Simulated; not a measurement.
## La2O3 (P-3m1): largest Born charge in size, a third of the trace against volume, fitted and tested on a withheld row

System: La2O3 (P-3m1), 3 O and 2 La in the cell. From the study “Phonons of La2O3 (P-3m1) against volume”.

Method: DFT PBE, scalar-relativistic, plane waves, PAW; PAW set soft_1. Settings shared by all rows: cutoff 420 eV, 9×9×4 k-mesh. Spin-orbit coupling is left out, which can matter for the heavy elements here. Only the zone centre was solved, so an instability at another wavevector cannot show here.

Each row is one cell with its response, relaxed at fixed volume as far as symmetry leaves anything free; energies are extrapolated to zero smearing, and E0 is that at rest; the axis is the Cartesian z axis of the cell; shape and atoms are relaxed in each cell where symmetry leaves them free.

Computed values, one withheld:

```csv
volume (Å³/atom),"largest Born charge in size, a third of the trace (e)"
14.978,4.1803
15.311,4.1565
15.644,4.1349
15.977,4.1152
16.31,?
16.476,4.0888
16.643,4.0807
16.975,4.0657
17.308,4.0519
17.641,4.0396
```

What largest Born charge in size, a third of the trace should the row at volume = 16.31 Å³/atom hold? Fit a suitable law to the other rows.

**Law.** No simple law fixes how Z* follows the volume; over a few percent its logarithm is smooth, so a cubic in u = ln(V/16.476) is fitted. In symbols, ln Z* = c0 + c1 u + c2 u² + c3 u³, with largest Born charge in size, a third of the trace in e.

**Fit.** Least squares on 9 rows gives c0 = 1.40827, c1 = -0.19922, c2 = 0.321871 and c3 = -0.237274.

```csv
volume (Å³/atom),ln Z*,computed,fit,computed − fit
14.978,1.4304,4.1803,4.18033,-0.00003
15.311,1.4247,4.1565,4.15663,-0.00013
15.644,1.4195,4.1349,4.13501,-0.00011
15.977,1.4147,4.1152,4.11529,-0.00009
16.476,1.4083,4.0888,4.08888,-0.00008
16.643,1.4063,4.0807,4.08080,-0.00010
16.975,1.4026,4.0657,4.06578,-0.00008
17.308,1.3992,4.0519,4.05199,-0.00009
17.641,1.3961,4.0396,4.03936,0.00024
```

At u = 0 the slope d ln Z* / d ln V is -0.199, so Z* falls as the cell expands.

**Prediction.** At volume = 16.31 Å³/atom, the fit gives ln Z* = 1.4103, so the law predicts 4.09727 e. The computed value is 4.0971 e, 0.00017 below the prediction (under 0.1 % of it). The row lies between fitted rows, so this is an interpolation.

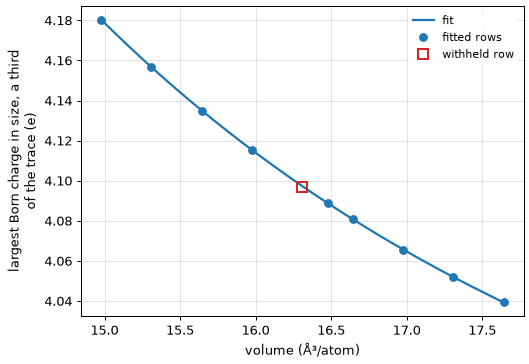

The rows, the fitted law and the withheld row.

Measured cost of this study's runs, whether or not they are used above (PBE, La2O3, 5 atoms, k-mesh 9×9×4, cutoff 420 eV), all on 4 threads of Intel Xeon 6975P-C (Granite Rapids), shared host:

| run | runs | wall time |
| --- | --- | --- |
| cell relaxation | 11 | 2.4 to 11 s each |
| DFPT phonons and Raman tensors | 1 | 3.3 min |
| DFPT phonons | 9 | 48 to 59 s each |

[Logs are printed without paths, hosts, clocks, repeated set-up lines and the standing remarks that a program may print on its own settings, such as how far it seeks lower states.]

[Hosts, paths, dates, database ids (printed as entryN), source tags and the programs' standing remarks are cut or masked in the printed files.]
